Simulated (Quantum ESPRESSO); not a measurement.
# ZrS₃ monolayer: X-ray emission and the states behind it

ZrS₃ monolayer, with a = 5.028 Å and b = 3.574 Å in the plane. Computed with PBEsol in Quantum ESPRESSO (a plane-wave cutoff of 544 eV and 6 × 8 × 1 k-points). Each emission line was made from the density of states around the emitting atom, broadened by 0.3 eV (Gaussian, full width), by the core hole's lifetime and by 0.03 eV more for each eV of depth, for the lifetime of the hole that is left in the band, without transition matrix elements; energies count from the valence-band top, not from the core level.

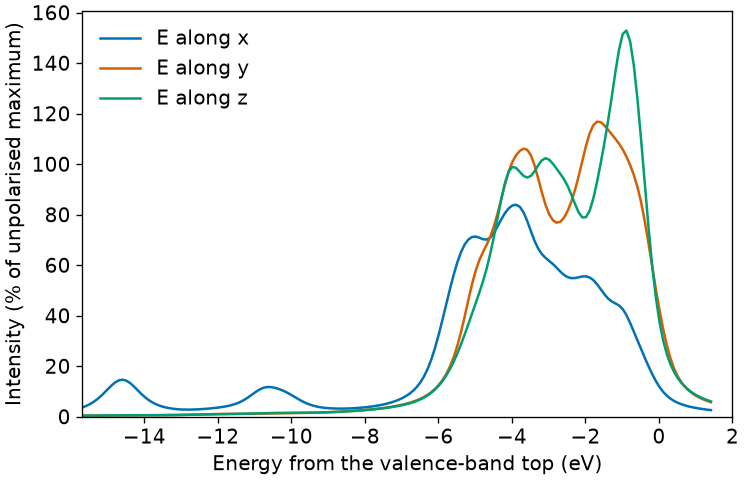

Peaks of over 60 % of a curve's maximum lie at −5.0, −3.9 and −2.0 eV with E along x; −3.7 and −1.7 eV with E along y; −4.0, −3.1 and −0.9 eV with E along z. The S K-beta line shows p states of S, and light polarised along an axis picks the p orbitals that point along it. The difference between the curves is the anisotropy of these orbitals in the crystal.

Measured cost of this study's runs, whether or not they are used above (PBEsol, ZrS3, 8 atoms, k-mesh 6×8×1, cutoff 544.2 eV), all on 8 MPI ranks of Arm Neoverse V2, shared host:

| program | run | wall time |
| --- | --- | --- |
| Quantum ESPRESSO's pw.x | SCF | 46 s |
| Quantum ESPRESSO's projwfc.x | projections | 1.4 s |

Each time is that of one step. Some steps read the files of earlier runs, which need not all be listed here.

[This study's Quantum ESPRESSO runs used version 7.5.]
